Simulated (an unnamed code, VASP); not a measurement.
# CsAu in two plane-wave programs

One calculation is typed for both programs; each brings its own data sets and cutoff. How far apart do they land?

Method: plane waves, with VASP 6.6.1 beside it; relaxation of cell and atoms at r2SCAN, in the unnamed code.

### Step 1. Set-up

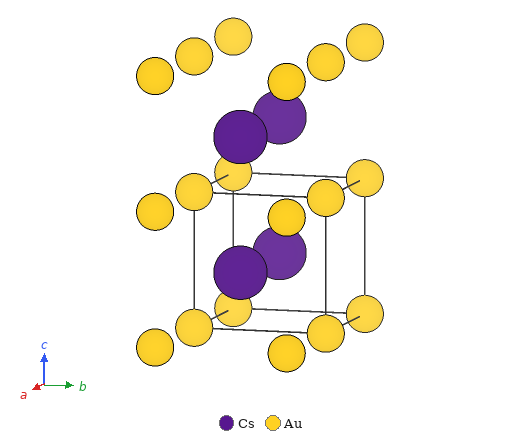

The cell as given, slightly off an axis (caesium purple, gold yellow). 2×1×2 cells are drawn. Some periodic images of atoms are drawn too.

### Step 2. VASP: relaxation of cell and atoms, r2SCAN

The relaxed volume is the usual yardstick between codes: its relative difference is about their pressure difference at one cell divided by the bulk modulus.

Lines of VASP's logs that name or quote its potential files are left out.

File INCAR:

```
SYSTEM = CsAu
PREC = Accurate
ENCUT = 520
EDIFF = 1E-06
NELM = 100
ISMEAR = -1
SIGMA = 0.05
LREAL = .FALSE.
ALGO = Normal
METAGGA = R2SCAN
LASPH = .TRUE.
NBANDS = 16
LORBIT = 11
LWAVE = .FALSE.
LCHARG = .FALSE.
KPAR = 2
IBRION = 2
NSW = 60
ISIF = 3
EDIFFG = -0.01
```

File POSCAR:

```
CsAu
1.0
    4.2580000000      0.0000000000      0.0000000000
    0.0000000000      4.2580000000      0.0000000000
    0.0000000000      0.0000000000      4.2580000000
Cs Au
1 1
Direct
    0.5000000000      0.5000000000      0.5000000000
    0.0000000000      0.0000000000      0.0000000000
```

File KPOINTS:

```
Automatic mesh
0
Gamma
5 5 5
0 0 0
```

The projector-augmented-wave data sets are Cs_sv and Au (PBE family, release 64).

Run with:

```bash
$ mpirun -np 2 vasp_std
```

Numbers of over 12 decimals in the logs are rounded to 6 here.

The log of the run:

```text
[banner, memory and clock lines left out]
running    2 mpi-ranks, on    1 nodes
 distrk:  each k-point on    1 cores,    2 groups
 distr:  one band on    1 cores,    1 groups

 POSCAR found type information on POSCAR CsAu
 POSCAR found :  2 types and       2 ions
|                                                                             |
|               ----> ADVICE to this user running VASP <----                  |
|                                                                             |
|     You enforced a specific xc type in the INCAR file but a different       |
|     [... a line on the potential file left out ...]
|     I HOPE YOU KNOW WHAT YOU ARE DOING!                                     |
|                                                                             |

 LDA part: xc-table for (None), standard interpolation
 POSCAR, INCAR and KPOINTS ok, starting setup
 FFT: planning ... GRIDC
 FFT: planning ... GRID_SOFT
 FFT: planning ... GRID
 WAVECAR not read
 entering main loop
       N       E                     dE             d eps       ncg     rms          rms(c)
DAV:   1     0.356334356380E+02    0.35633E+02   -0.91185E+03   328   0.109E+03
DAV:   2    -0.770497231896E+02   -0.11268E+03   -0.10548E+03   400   0.206E+02
DAV:   3    -0.824130863918E+02   -0.53634E+01   -0.53521E+01   400   0.476E+01
DAV:   4    -0.824527108272E+02   -0.39624E-01   -0.39622E-01   400   0.439E+00
DAV:   5    -0.824531074207E+02   -0.39659E-03   -0.39659E-03   400   0.427E-01    0.315E+00
DAV:   6    -0.764222811491E+02    0.60308E+01   -0.30852E+00   336   0.131E+01    0.243E+00
DAV:   7    -0.763614927155E+02    0.60788E-01   -0.14003E-01   392   0.254E+00    0.105E+00
DAV:   8    -0.763513456849E+02    0.10147E-01   -0.27349E-01   384   0.314E+00    0.853E-01
DAV:   9    -0.763446350832E+02    0.67106E-02   -0.32013E-02   328   0.129E+00    0.233E-01
DAV:  10    -0.763459549414E+02   -0.13199E-02   -0.23349E-02   344   0.103E+00    0.358E-01
DAV:  11    -0.763444804005E+02    0.14745E-02   -0.69685E-03   344   0.538E-01    0.241E-02
DAV:  12    -0.763445000768E+02   -0.19676E-04   -0.13344E-04   344   0.638E-02    0.530E-03
DAV:  13    -0.763445002445E+02   -0.16767E-06   -0.32900E-06   368   0.142E-02
   1 F= -.76344500E+02 E0= -.76344500E+02  d E =-.763445E+02
 curvature:   0.00 expect dE= 0.000E+00 dE for cont linesearch  0.000E+00
 trial: gam= 0.00000 g(F)=  0.000E+00 g(S)=  0.106E-02 ort = 0.000E+00 (trialstep = 0.100E+01)
 search vector abs. value=  0.106E-02
 bond charge predicted
       N       E                     dE             d eps       ncg     rms          rms(c)
DAV:   1    -0.763593265369E+02   -0.14826E-01   -0.27556E-01   320   0.394E+00    0.810E-01
DAV:   2    -0.763458746219E+02    0.13452E-01   -0.47952E-02   320   0.146E+00    0.225E-01
DAV:   3    -0.763453132502E+02    0.56137E-03   -0.17000E-03   344   0.264E-01    0.163E-01
DAV:   4    -0.763450846532E+02    0.22860E-03   -0.77962E-04   344   0.141E-01    0.212E-02
DAV:   5    -0.763450791779E+02    0.54753E-05   -0.69048E-05   336   0.597E-02    0.208E-02
DAV:   6    -0.763450746278E+02    0.45501E-05   -0.79057E-06   352   0.194E-02    0.323E-03
DAV:   7    -0.763450751822E+02   -0.55442E-06   -0.70608E-07   176   0.560E-03
   2 F= -.76345075E+02 E0= -.76345075E+02  d E =-.574938E-03
 trial-energy change:   -0.000575  1 .order   -0.000699   -0.001061   -0.000338
 step:   1.4670(harm=  1.4670)  dis= 0.00000  next Energy=   -76.345278 (dE=-0.778E-03)
 bond charge predicted
       N       E                     dE             d eps       ncg     rms          rms(c)
DAV:   1    -0.763482711522E+02   -0.31965E-02   -0.60169E-02   320   0.184E+00    0.375E-01
DAV:   2    -0.763453383766E+02    0.29328E-02   -0.10588E-02   320   0.691E-01    0.104E-01
DAV:   3    -0.763452180267E+02    0.12035E-03   -0.37004E-04   344   0.123E-01    0.744E-02
DAV:   4    -0.763451647645E+02    0.53262E-04   -0.17107E-04   344   0.661E-02    0.982E-03
DAV:   5    -0.763451614924E+02    0.32720E-05   -0.16758E-05   336   0.295E-02    0.103E-02
DAV:   6    -0.763451596079E+02    0.18846E-05   -0.20175E-06   264   0.978E-03    0.167E-03
DAV:   7    -0.763451599491E+02   -0.34126E-06   -0.24812E-07   160   0.314E-03
   3 F= -.76345160E+02 E0= -.76345160E+02  d E =-.659705E-03
 curvature:  -0.73 expect dE=-0.393E-05 dE for cont linesearch -0.393E-05
 trial: gam=-0.06603 g(F)=  0.128E-66 g(S)=  0.536E-05 ort = 0.754E-04 (trialstep = 0.109E+01)
 search vector abs. value=  0.272E-07
 reached required accuracy - stopping structural energy minimisation
```

Parts of OUTCAR (step 2):

```text
ion  position               nearest neighbor table
   1  0.500  0.500  0.500-
   2  0.000  0.000  0.000-

  LATTYP: Found a simple cubic cell.
 ALAT       =     4.2580000000

 Subroutine GETGRP returns: Found 48 space group operations
 (whereof 48 operations were pure point group operations)

The static configuration has the point symmetry O_h .

 Found     10 irreducible k-points:

   k-points           NKPTS =     10   k-points in BZ     NKDIM =     10   number of bands    NBANDS=     16

   dimension x,y,z NGX =    32 NGY =   32 NGZ =   32
   dimension x,y,z NGXF=    64 NGYF=   64 NGZF=   64

   ENCUT  =  520.0 eV  38.22 Ry    6.18 a.u.   7.92  7.92  7.92*2*pi/ulx,y,z

   NELECT =      20.0000    total number of electrons

 k-points in reciprocal lattice and weights: Automatic mesh
   0.00000000  0.00000000  0.00000000       0.008
   0.20000000  0.00000000  0.00000000       0.048
   0.40000000  0.00000000  0.00000000       0.048
   0.20000000  0.20000000  0.00000000       0.096
   0.40000000  0.20000000  0.00000000       0.192
   0.40000000  0.40000000  0.00000000       0.096
   0.20000000  0.20000000  0.20000000       0.064
   0.40000000  0.20000000  0.20000000       0.192
   0.40000000  0.40000000  0.20000000       0.192
   0.40000000  0.40000000  0.40000000       0.064

 average (electrostatic) potential at core
       1 -54.7820       2 -75.1217

 E-fermi :   2.2344

 k-point     1 :       0.0000    0.0000    0.0000
  band No.  band energies     occupation
    ...
      6      -0.8045      2.00000
      7      -0.8045      2.00000
      8      -0.4038      2.00000
      9      -0.4038      2.00000
     10      -0.4038      2.00000
     11       6.1116      0.00000
     12       6.1116      0.00000
     13       8.6987      0.00000
     14       8.6987      0.00000
     15       8.6987      0.00000
    ...

 k-point     2 :       0.2000    0.0000    0.0000
  band No.  band energies     occupation
    ...
      6      -0.7249      2.00000
      7      -0.6262      2.00000
      8      -0.3993      2.00000
      9      -0.3993      2.00000
     10      -0.3925      2.00000
     11       5.5424      0.00000
     12       6.1085      0.00000
     13       7.6701      0.00000
     14       7.6701      0.00000
     15       8.1894      0.00000
    ...

 k-point     3 :       0.4000    0.0000    0.0000
  band No.  band energies     occupation
    ...
      6      -0.4696      2.00000
      7      -0.3885      2.00000
      8      -0.3885      2.00000
      9      -0.3741      2.00000
     10       0.4967      2.00000
     11       3.5408      0.00000
     12       6.1025      0.00000
     13       6.7236      0.00000
     14       6.7236      0.00000
     15      10.2418      0.00000
    ...

  Total        0.0086050      0.0086050      0.0086050      0.0000000      0.0000000     -0.0000000
  in kB        0.1763097      0.1763097      0.1763097      0.0000000      0.0000000     -0.0000000
  external PRESSURE =       0.1763097 kB  Pullay stress =       0.0000000 kB

  energy-cutoff  :      520.00
  volume of cell :       78.20
      direct lattice vectors                 reciprocal lattice vectors
     4.276241295 -0.000000000  0.000000000     0.233850228  0.000000000  0.000000000
    -0.000000000  4.276241295  0.000000000     0.000000000  0.233850228  0.000000000
    -0.000000000 -0.000000000  4.276241295    -0.000000000 -0.000000000  0.233850228

 POSITION                                       TOTAL-FORCE (eV/Angst)
 -----------------------------------------------------------------------------------
      2.13812      2.13812      2.13812        -0.000000     -0.000000      0.000000
      0.00000      0.00000      0.00000         0.000000      0.000000      0.000000
 -----------------------------------------------------------------------------------
    total drift:                                0.000000      0.000000     -0.000000

  FREE ENERGIE OF THE ION-ELECTRON SYSTEM (eV)
  ---------------------------------------------------
  free  energy   TOTEN  =       -76.3451599491 eV

  energy  without entropy=      -76.3451599491  energy(sigma->0) =      -76.34515995

 reached required accuracy - stopping structural energy minimisation

 total charge
# of ion       s       p       d       tot
------------------------------------------
    1        1.855   4.691   0.043   6.589
    2        0.844   0.016   8.829   9.689
--------------------------------------------------
tot          2.699   4.707   8.872  16.278

[... 3 further parts left out ...]
```

CONTCAR:

```
CsAu
   1.00000000000000
     4.2762412949538406   -0.0000000000000000    0.0000000000000000
    -0.0000000000000000    4.2762412949538406    0.0000000000000000
    -0.0000000000000000   -0.0000000000000000    4.2762412949538406
  Cs              Au
     1     1
Direct
     0.5000000000000000    0.5000000000000000    0.5000000000000000
     0.0000000000000000    0.0000000000000000    0.0000000000000000
```

### Step 3. The unnamed code: relaxation of cell and atoms, r2SCAN

The unnamed code runs on its default PAW (the set named soft_2) files.

The same cell, functional, mesh and smearing now go to the unnamed code, which takes its cutoff from its data sets.

File input.yaml:

```yaml
crystal:
  lattice:
    - [4.258, 0.0, 0.0]
    - [0.0, 4.258, 0.0]
    - [0.0, 0.0, 4.258]
  atoms:
    - { symbol: Cs, position: [0.5, 0.5, 0.5] }
    - { symbol: Au, position: [0.0, 0.0, 0.0] }
hamiltonian:
  xc: r2scan
  pseudopotentials: { kind: paw }
kpoints:
  mp_grid: { grid: [5, 5, 5] }
scf:
  occupations: { method: fermi_dirac, width: 0.05 }
relax:
  f_tol: 0.01
  max_steps: 60
  cell: { stress_tol: 0.05 }
output:
  forces: true
  stress: true
```

Run with:

```bash
$ dft run input.yaml --threads 4 --pin off --max-ram 9216MiB --backend cpu --events-out ev --progress --plain --runs-dir out
```

The log of the run:

```text
Engine: dft, aarch64-unknown-linux-gnu
Pseudopotentials: kind: paw
Pseudopotential: Cs, paw, valence charge 9, recommended cutoff 500 eV (meta_gga), Cs.paw
Pseudopotential: Au, paw, valence charge 19, recommended cutoff 500 eV (meta_gga), Au.paw
Functional definition: r2SCAN
  parameter k0 = 0.174
  parameter k1 = 0.065
  parameter a1 = 4.9479
  exchange = r2scan_x(k0 = k0, k1 = k1, a1 = a1)
  correlation = r2scan_c
Crystal: 2 atoms, lattice volume = 77.200 Å³
Basis set: ecut = 500 eV, 1935 PW (Γ), exchange–correlation on 128×128×128 points (64 copies of the dense FFT grid, shifted against one another)
Bands: 18, of which v1, the nominal top of the filled ones, is band 14 counted from 1 (13 counted from 0)
Symmetry: 48 space group operations
Space group: Pm-3m (ITA 221), of the structure as read, at distance tolerance 4.3e-5 Å
k-points: 10 of 125
Non-local potential: Cs, projectors of the file, l = 0: 3, l = 1: 2, l = 2: 2, l = 3: 2
Non-local potential: Au, projectors of the file, l = 0: 3, l = 1: 2, l = 2: 2, l = 3: 1
PAW form: soft (Blöchl's): semilocal exchange-correlation on the pseudo side does not see the compensation charge
PAW frozen core: Cs, regenerated for the run's functional (the file was generated under x = pbe(κ = 0.804, μ = 0.219515), c = pbe(β = 0.066725))
PAW frozen core: Au, regenerated for the run's functional (the file was generated under x = pbe(κ = 0.804, μ = 0.219515), c = pbe(β = 0.066725))
PAW one-centre angular grid: Cs, 302 points (default); XC on 160 Gauss nodes
PAW one-centre angular grid: Au, 590 points (default); XC on 160 Gauss nodes
Initial density: superposition of atomic densities (neutral atoms: chi_scale 0, normalization atom), corrected by the library's trained network
Initial wavefunctions: pseudopotential atomic-orbital guess
Functional: x = r2scan, c = r2scan; τ floored in thin density (d = 2e-4 eV/Å³)
SCF iter   1: F=—  HF=-18850.153210 eV  |F-HF|=—  |Δ(HF+E_count)|=         —  Δρ=7.72e-3  dr2=7.52e-2  dr2_τ=2.47e-2  ethr=1.77e-3  ⟨swp⟩=6.1  Hψ=961  notcnv=0
preconditioner: auto → Resta (q_TF=auto, 2.304 Å⁻¹)  ε∞=5.1  [insulator: Δε(μ)=2.495 eV  Ē_g=8.851 eV  σ=0.050 eV  W_gap=1.00  n_scr=18 (ndim 8)  ℏωp=17.9 eV  f_vac=0.000  D(μ)=0.00/eV (n_scr^D=0)  ε∞_Penn≈5.1]
SCF iter   2: F=—  HF=-18850.155028 eV  |F-HF|=—  |Δ(HF+E_count)|=   1.82e-3  Δρ=2.36e-3  dr2=5.72e-3  dr2_τ=2.16e-3  ethr=2.68e-4  ⟨swp⟩=2.4  Hψ=358  notcnv=0
SCF iter   3: F=—  HF=-18850.154167 eV  |F-HF|=—  |Δ(HF+E_count)|=   8.61e-4  Δρ=1.07e-3  dr2=1.06e-3  dr2_τ=8.76e-5  ethr=2.04e-5  ⟨swp⟩=2.6  Hψ=276  notcnv=0
SCF iter   4: F=—  HF=-18850.153996 eV  |F-HF|=—  |Δ(HF+E_count)|=   1.71e-4  Δρ=2.13e-4  dr2=4.46e-5  dr2_τ=2.43e-6  ethr=3.78e-6  ⟨swp⟩=2.2  Hψ=298  notcnv=0
SCF iter   5: F=—  HF=-18850.153995 eV  |F-HF|=—  |Δ(HF+E_count)|=   1.10e-6  Δρ=5.38e-5  dr2=2.25e-6  dr2_τ=1.20e-7  ethr=1.59e-7  ⟨swp⟩=2.3  Hψ=300  notcnv=0
SCF iter   6: F=-18850.153996 eV  HF=-18850.153996 eV  |F-HF|=6.69e-8  |Δ(HF+E_count)|=   1.56e-6  Δρ=9.23e-6  dr2=7.36e-8  dr2_τ=7.86e-9  ethr=3.57e-10  ⟨swp⟩=3.9  Hψ=820  notcnv=0
SCF 1 converged in 6 iterations: F = -18850.153996 eV  dr2 = 7.36e-8
  greatest PAW one-centre occupation: 1.002 electrons in one spin orbital (limit 2), on the Au atom at site 1 (counted from 0), in its partial waves of l = 0
relax step   1: F+E_penalty+E_count = -18850.15399636 eV  Δ(F+E_penalty+E_count) = +0.000e0 eV  max|allowed force component| = 2.005e-30 eV/Å  Δτ_max = 0.0000 Å  P = +0.148 GPa  Ω = 77.200 Å³  (6 SCF iters, dr2 threshold 1.00e-7 eV, accepted)
[...]
relax step   2: F+E_penalty+E_count = -18850.15418813 eV  Δ(F+E_penalty+E_count) = -1.918e-4 eV  max|allowed force component| = 5.423e-31 eV/Å  Δτ_max = 0.0000 Å  P = +0.091 GPa  Ω = 77.502 Å³  energy of the carried Pulay correction = -3.289e-5 eV  (5 SCF iters, dr2 threshold 5.49e-8 eV, accepted)
[...]
relax step   3: F+E_penalty+E_count = -18850.15427472 eV  Δ(F+E_penalty+E_count) = -8.659e-5 eV  max|allowed force component| = 4.273e-31 eV/Å  Δτ_max = 0.0000 Å  P = +0.002 GPa  Ω = 77.985 Å³  energy of the carried Pulay correction = -8.527e-5 eV  (6 SCF iters, dr2 threshold 2.06e-8 eV, accepted)
[...]
relax step   4: F+E_penalty+E_count = -18850.15435675 eV  Δ(F+E_penalty+E_count) = -8.203e-5 eV  max|allowed force component| = 5.999e-31 eV/Å  Δτ_max = 0.0000 Å  P = +0.003 GPa  Ω = 77.985 Å³  stress off target by 3.00e-3 GPa  SCF on the basis re-selected at this cell (its energy is not comparable with the rows above)  (6 SCF iters)
basis re-selected at this cell: Δ(F+E_penalty+E_count) = -8.203e-5 eV, ΔP = +0.001 GPa vs the last step (what re-selecting the basis moved, of the pressure what is left beyond the Pulay correction that the steps carried, after the strain that the cell walked since its last selection, with what the two solves' SCF thresholds leave and, on support functions, any second-order correction that the steps lacked; it is no m [...]
SCF converged after 6 iterations
Free energy (F): -18850.154357 eV
Harris-Foulkes:  -18850.154357 eV  (|F-HF|=3.64e-12)
Internal energy: -18850.154357 eV  (E = F + TS)
E sigma→0 (E₀):  -18850.154357 eV
Fermi energy:    7.412262 eV
--- Per-component energies (eV) ---
  E_band       = -480.512783
  E_kinetic    = 751.929050
  E_local      = -3326.513515  (includes V_loc(G=0)·N_el)
  E_nonlocal   = 103.690376
  E_hartree    = 1402.832158
  E_xc         = -381.269981
  E_vxc        = -446.759567  (∫ρ·V_xc dr)
  E_paw        = -14825.120224  (= ΣΔE_a)
  E_vpaw       = -397.340272  (= ΣTr[D̂ρ^β])
  E_aug_tail   = 0.000752  (compensation charges beyond the density's cutoff)
  E_vtau       = 28.816019  (kinetic-family band-sum trace: ∫τ·v_τ [+ j·A + Jᵃ·Aᵃ] dr)
  E_ewald      = -2575.576528
  E_core_change = -0.126444  (= ΣΔE_core)
  E_smearing   = -0.000000  (= −TS)
  E_closure    = 0.000000  (closes the sum)
  Σ components = -18850.154357   (vs F -18850.154357, Δ=0.00e0)
--- Forces (eV/Å), atoms counted from 1 ---
  atom   1  Cs     0.00000000    -0.00000000    -0.00000000
  atom   2  Au     0.00000000     0.00000000    -0.00000000
  max |Σ_I F_I| component: 1.43e-30 eV/Å
--- Stress (GPa, compression-positive) ---
        0.002997      -0.000000       0.000000
       -0.000000       0.002997      -0.000000
        0.000000      -0.000000       0.002997
  P = ⅓ Tr σ = 0.0030 GPa (0.030 kbar)
--- Relaxed structure (3 steps of the walk, 3 accepted, 1 SCFs on fresh bases) ---
  F+E_penalty+E_count = -18850.15435675 eV   max|allowed force component| = 5.999e-31 eV/Å   (the final SCF, on the basis selected at the relaxed cell)
  cell:  # Å, volume = 77.9845 Å³
    - [4.272376, 0, 0]
    - [0, 4.272376, 0]
    - [0, 0, 4.272376]
  atoms:
    - { symbol: Cs, position: [0.5, 0.5, 0.5] }
    - { symbol: Au, position: [0, 0, 0] }
```

Run time: 2.8 s. Hardware: 4 threads of Arm Neoverse V2, shared host; peak memory 0.49 GiB; 9.7 s of CPU time.

### Step 4. Comparison

Known differences besides the PAW data sets themselves: VASP keeps PBE cores, the unnamed code makes them for the functional; both relaxations stop at a tolerance, which leaves soft axes loose, and VASP keeps its plane-wave basis; the data sets hold 28 valence electrons in the unnamed code (default PAW (the set named soft_2) files) and 20 in VASP; the cutoff is 500 eV in the unnamed code and 520 eV in VASP; the unnamed code adds a Pulay correction to the stress that steers its cell, VASP none. Total energies have different zeros and are not compared.

The two programs side by side:

```
                                         quantity  unnamed  VASP  difference
                                      volume (Å³)   77.98  78.20     -0.27 %
edge a after relaxation, in the typed setting (Å)   4.272  4.276     -0.09 %
```

The walks stopped with 0.00 GPa left in the unnamed code and 0.02 GPa in VASP; each walk ends within a tolerance, so the volume difference is uncertain by about these residues over the bulk modulus, most in soft cells.

### Step 5. Summary of results

```yaml
difference_in_volume_relaxation_of_cell_and_atoms_r2scan: -0.27 %
```

The difference in volume is -0.27 % (relaxation of cell and atoms, r2SCAN), within the 1.2 % picked in this series as the mark of a large difference, as far as the stopping tolerances let one tell. Differences of this kind measure data sets and numerical settings, not the functional's error against experiment.

[Lines on the potential files, build, host, timing and source positions are cut from VASP's logs without a mark.]

[Logs are printed without paths, hosts, clocks, repeated set-up lines and the standing remarks that a program may print on its own settings, such as how far it seeks lower states.]

[Hosts, paths, dates, database ids (printed as entryN), source tags and the programs' standing remarks are cut or masked in the printed files.]
